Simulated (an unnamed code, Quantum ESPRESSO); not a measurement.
**RbCl (Pm-3m): the LO frequency by hand**

How high does the longitudinal optical mode of RbCl (Pm-3m) lie, given the transverse one, the Born charge and ε∞?

Program: Quantum ESPRESSO 8.0 development, patched. Level of theory: DFT LDA, scalar-relativistic, plane waves, PseudoDojo norm-conserving pseudopotentials. Results are calculated unless marked as measured.

**1. The relaxed structure**

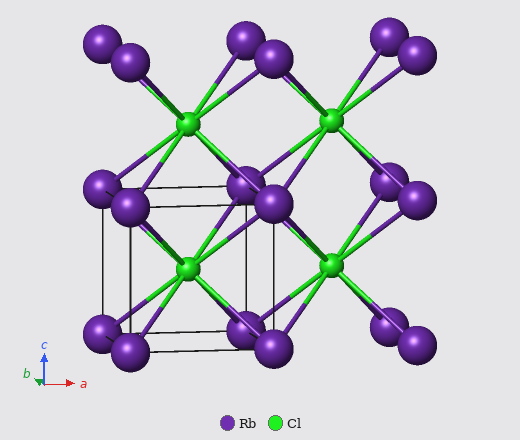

Start, viewed slightly off an axis; rubidium purple, chlorine green. 2×1×2 cells are drawn. Some periodic images of atoms are drawn too.

Structure file:

```
Rb Cl
1.0
     3.78530    0.00000    0.00000
     0.00000    3.78530    0.00000
     0.00000    0.00000    3.78530
Rb Cl
1 1
Direct
  0.00000 0.00000 0.00000
  0.50000 0.50000 0.50000
```

This is the cell after its relaxation at this level of theory, not the database cell from which that began.

**2. What the response run gave**

A linear-response run on the relaxed cell, with the response to an electric field; only its zone-centre results are used. Cutoff 56 Ry, k mesh 6×6×6.

The log of the run:

```text
[banners, grids, parts of the stress and lines that vanish by symmetry left out]
Program PHONON v.8.0dev
     Dynamical matrices for q-points given in input
     (   1q-points):
[...]
Exchange-correlation= PW
                           (   1   4   0   0   0   0   0)
[...]
kinetic-energy cut-off    =      56.0000  Ry
     charge density cut-off    =     224.0000  Ry
     convergence threshold     =      1.0E-18
[...]
Exchange-correlation= PW
                           (   1   4   0   0   0   0   0)
[...]
q = (   0.0000000   0.0000000   0.0000000 )
     49 Sym.Ops. (with q -> -q+G )
     G cutoff =  290.3258  (  20719 G-vectors)     FFT grid: ( 36, 36, 36)
     number of k points=    20
[...]
Mode symmetry, O_h (m-3m)  point group:
[...]
Dielectric constant
[...]
End of electric fields calculation
          Dielectric constant in cartesian axis
          (       2.906437258       0.000000000       0.000000000 )
          (       0.000000000       2.906437258       0.000000000 )
          (       0.000000000       0.000000000       2.906437258 )
          Effective charges (d Force / dE) in cartesian axis without acoustic sum rule applied (asr)
           atom    1  Rb    Mean Z*:        1.23444
      Ex  (        1.23444        0.00000        0.00000 )
      Ey  (        0.00000        1.23444        0.00000 )
      Ez  (        0.00000        0.00000        1.23444 )
           atom    2  Cl    Mean Z*:       -1.23558
      Ex  (       -1.23558        0.00000        0.00000 )
      Ey  (        0.00000       -1.23558        0.00000 )
      Ez  (        0.00000        0.00000       -1.23558 )
          Effective charges Sum: Mean:       -0.00113
[...]
Effective charges (d Force / dE) in cartesian axis with asr applied:
           atom    1  Rb    Mean Z*:        1.23501
[...]
atom    2  Cl    Mean Z*:       -1.23501
[...]
Dielectric constant from finite-differences
          (       2.906438301       0.000000000       0.000000000 )
          (       0.000000000       2.906438301       0.000000000 )
          (       0.000000000       0.000000000       2.906438301 )
[...]
(       0.000000000       0.000000000       0.000000000 )
          (       0.000000000       0.000000000       0.000000000 )
          (       0.000000000       0.000000000       0.000000000 )
          (       0.000000000       0.000000000       0.000000000 )
          (       0.000000000       0.000000000       0.000000000 )
          (      -0.000000000       0.000000000       0.000000000 )
          (       0.000000000      -0.000000000       0.000000000 )
          (       0.000000000       0.000000000       0.000000000 )
[...]
(       0.000000000       0.000000000       0.000000000 )
          (       0.000000000       0.000000000       0.000000000 )
          (       0.000000000      -0.000000000       0.000000000 )
          (      -0.000000000       0.000000000       0.000000000 )
          (       0.000000000       0.000000000       0.000000000 )
[...]
Representation #   1 modes #   1   2   3
[...]
End of self-consistent calculation
     Convergence has been achieved
     Representation #   2 modes #   4   5   6
[...]
End of self-consistent calculation
     Convergence has been achieved
[...]
Dielectric constant in cartesian axis
          (       2.906437258       0.000000000       0.000000000 )
          (       0.000000000       2.906437258       0.000000000 )
          (       0.000000000       0.000000000       2.906437258 )
          Effective charges (d Force / dE) in cartesian axis without acoustic sum rule applied (asr)
           atom    1  Rb    Mean Z*:        1.23444
      Ex  (        1.23444        0.00000        0.00000 )
      Ey  (        0.00000        1.23444        0.00000 )
      Ez  (        0.00000        0.00000        1.23444 )
           atom    2  Cl    Mean Z*:       -1.23558
      Ex  (       -1.23558        0.00000        0.00000 )
      Ey  (        0.00000       -1.23558        0.00000 )
      Ez  (        0.00000        0.00000       -1.23558 )
          Effective charges Sum: Mean:       -0.00113
[...]
Effective charges (d Force / dE) in cartesian axis with asr applied:
           atom    1  Rb    Mean Z*:        1.23501
[...]
atom    2  Cl    Mean Z*:       -1.23501
[...]
q = (    0.000000000   0.000000000   0.000000000 )
[...]
freq (    1) =       0.007685 [THz] =       0.256351 [cm-1]
     freq (    2) =       0.007685 [THz] =       0.256351 [cm-1]
     freq (    3) =       0.007685 [THz] =       0.256351 [cm-1]
     freq (    4) =       3.600641 [THz] =     120.104440 [cm-1]
     freq (    5) =       3.600641 [THz] =     120.104440 [cm-1]
     freq (    6) =       3.600641 [THz] =     120.104440 [cm-1]
[...]
Mode symmetry, O_h (m-3m)  point group:
     freq (   1-   3) =          0.3  [cm-1]   --> T_1u G_15  G_4- I
     freq (   4-   6) =        120.1  [cm-1]   --> T_1u G_15  G_4- I

   JOB DONE.
```

| quantity | value |
| --- | --- |
| cell volume Ω (Å³) | 54.237 |
| mass of Rb (u) | 85.468 |
| mass of Cl (u) | 35.450 |
| Born charge of Rb, raw (e) | 1.234 |
| Born charge of Cl, raw (e) | -1.236 |
| ε∞ | 2.906 |
| ω(TO) after the sum rule (cm⁻¹) | 120.1 |

**3. The calculation**

The charges must sum to zero over the cell; taking off their mean, -0.001 e, leaves Z* = 1.235 e on Rb. In the polar mode Rb moves against Cl, so the reduced mass is μ = 85.47 × 35.45 / 120.92 = 25.057 u.

A longitudinal wave builds up a field that adds to the restoring force: ω(LO)² = ω(TO)² + 4π Z*² / (μ Ω ε∞), in Hartree atomic units. With μ = 45676 electron masses and Ω = 366.01 bohr³ the second term is 3.9446e-07 Ha², or 19001 cm⁻² (1 Ha = 219474.6 cm⁻¹).

So ω(LO) = √(14426 + 19001) = 182.8 cm⁻¹, and by the Lyddane-Sachs-Teller relation ε₀ = ε∞ (ω(LO)/ω(TO))² = 6.73.

**4. Check against the program**

The analysis program adds the same non-analytic term to the full matrix, here for q along (1 0 0).

The log of the run:

```text
[banner, memory and clock lines left out]
Program DYNMAT v.8.0dev

     Reading Dynamical Matrix from file g.dyn
     ...Force constants read
     ...epsilon and Z* read
     ...Raman cross sections read

     Polarizability (A^3 units)
     multiply by 0.611442 for Clausius-Mossotti correction (not under assume_isolated = 'mt')
         8.228339    0.000000    0.000000
         0.000000    8.228339    0.000000
         0.000000    0.000000    8.228339

     IR activities are in (D/A)^2/amu units

# mode   [cm-1]    [THz]      IR
    1     -0.00   -0.0000    0.0000
    2     -0.00   -0.0000    0.0000
    3      0.00    0.0000    0.0000
    4    120.11    3.6007    1.4044
    5    120.11    3.6007    1.4044
    6    182.83    5.4811    1.4044
```

ε₀ comes from the program's run without a direction of q.

| quantity | by hand | program |
| --- | --- | --- |
| ω(LO) (cm⁻¹) | 182.8 | 182.8 |
| ε₀ | 6.73 | 6.73 |

**5. What came out**

```
TO mode                    : 120.1 cm⁻¹
LO mode                    : 182.8 cm⁻¹
static dielectric constant : 6.735
```

In words: The LO mode of RbCl (Pm-3m) lies at 183 cm⁻¹, 63 cm⁻¹ above the TO mode; the formula meets the program within 0.1 cm⁻¹, as it must for a cubic crystal with one polar mode. ω(LO)² − ω(TO)² goes with Z*²/ε∞: an error of 5 % in ε∞ would move the LO mode by 2.5 cm⁻¹, and semilocal functionals tend to overestimate ε∞. These are harmonic values at zero temperature, at the volume of this functional, for the structure held cubic; stability elsewhere in the zone is no part of this calculation.

Measured cost of this study's runs, whether or not they are used above (LDA, RbCl, 2 atoms, k-mesh 6×6×6, cutoff 56 Ry), on shared hosts:

| program | run | hardware | runs | wall time |
| --- | --- | --- | --- | --- |
| Quantum ESPRESSO's pw.x | SCF | 2 MPI ranks of AMD EPYC 7R13 (Zen 3) | 1 | 16 s |
| Quantum ESPRESSO's ph.x | phonons by linear response | 2 MPI ranks of AMD EPYC 7R13 (Zen 3) | 1 | 9.1 min |
| Quantum ESPRESSO's dynmat.x | zone-centre modes, IR and Raman | 1 thread of AMD EPYC 7R13 (Zen 3) | 2 | 0.84 to 0.9 s each |

Each time is that of one step. Some steps read the files of earlier runs, which need not all be listed here.

[Host names and launcher messages were left out of these logs when they were recorded.]

[Logs are printed without paths, hosts, clocks, repeated set-up lines and the standing remarks that a program may print on its own settings, such as how far it seeks lower states.]

[Hosts, paths, dates, database ids (printed as entryN), source tags and the programs' standing remarks are cut or masked in the printed files.]
